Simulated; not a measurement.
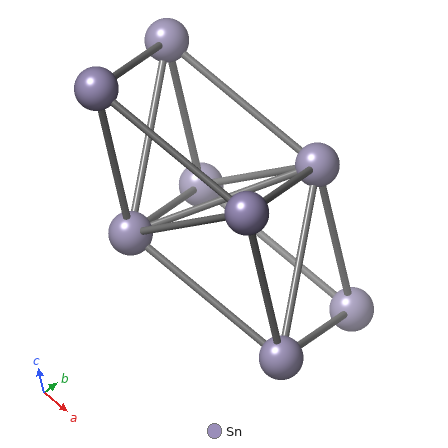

System: Sn, space group Immm (No. 71). The picture shows the cell.

Starting cell:
```xyz
1
Lattice="-1.7265 1.7755 2.3383 1.7265 -1.7755 2.3383 1.7265 1.7755 -2.3383" Properties=species:S:1:pos:R:3 pbc="T T T"
Sn    0.0000    0.0000    0.0000
```

Calculation: homogeneous strain of a crystal along one Voigt pattern with engineering shear, fractional coordinates fixed, by plane-wave density functional theory with PAW datasets, free energies less that of the undisturbed cell, pressure positive in compression; scalar-relativistic. Level: PBEsol with D3(BJ), no spin polarisation.

| setting | value |
| --- | --- |
| wave cutoff | 420 eV |
| k mesh | 20×20×20 |
| occupations | Gaussian |
| smearing width | 0.15 eV |
| k shift | (0, 0, 0) (mesh steps) |
| start | as given |
| strain pattern | (0, 0, 0, 1, 0, 0) (xx yy zz yz xz xy with engineering shear) |

What does the calculation give for the energy change, tensile stress summed over the strain pattern and pressure against strain? The strain takes the values −0.100, −0.050, 0.000, 0.075.

The energy rises on both sides of the starting structure, which is therefore a minimum along this path. The energy change is 10.63 meV/atom at strain −0.100 and 5.97 meV/atom at 0.075; the lowest computed point is at strain 0.000 (0.00 meV/atom). The tensile stress summed over the strain pattern rises from −1.478 GPa at strain −0.100 to 1.116 GPa at 0.075, and changes sign near 0.000. The pressure goes from −5.399 GPa at strain −0.100 to −5.562 GPa at 0.075, not monotonically, with a low of −5.731 GPa at 0.000.

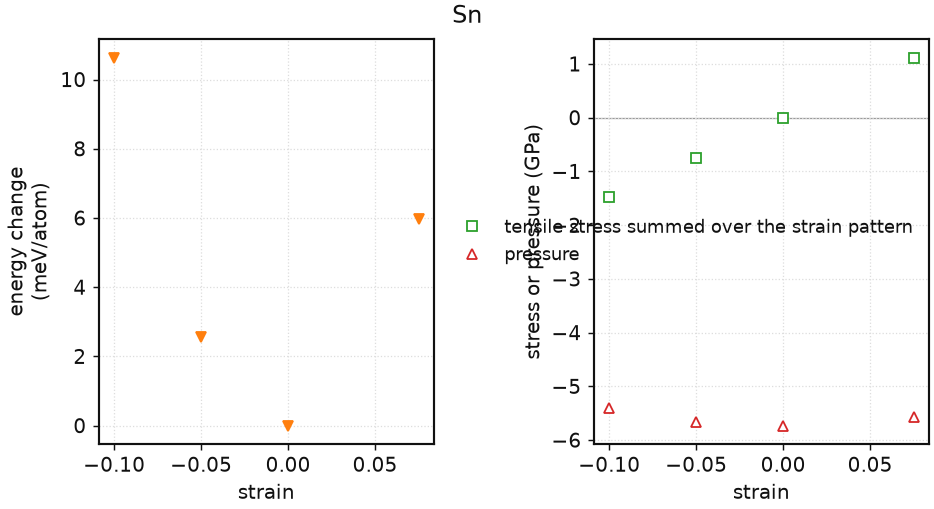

Keep in mind: reference crystal is not relaxed.

Run times: 4 of the runs behind this (PBEsol+D3(BJ) single point) took 42 s to 1.7 min of wall time each, on one thread of Intel Xeon at 2.5 GHz (Skylake/Cascade Lake). Launch command: `dft run input.yaml --threads 1 --pin off --max-ram 2560MiB --backend cpu --events-out ev --progress --plain --runs-dir out`. The hosts were shared, and the program was a development build.
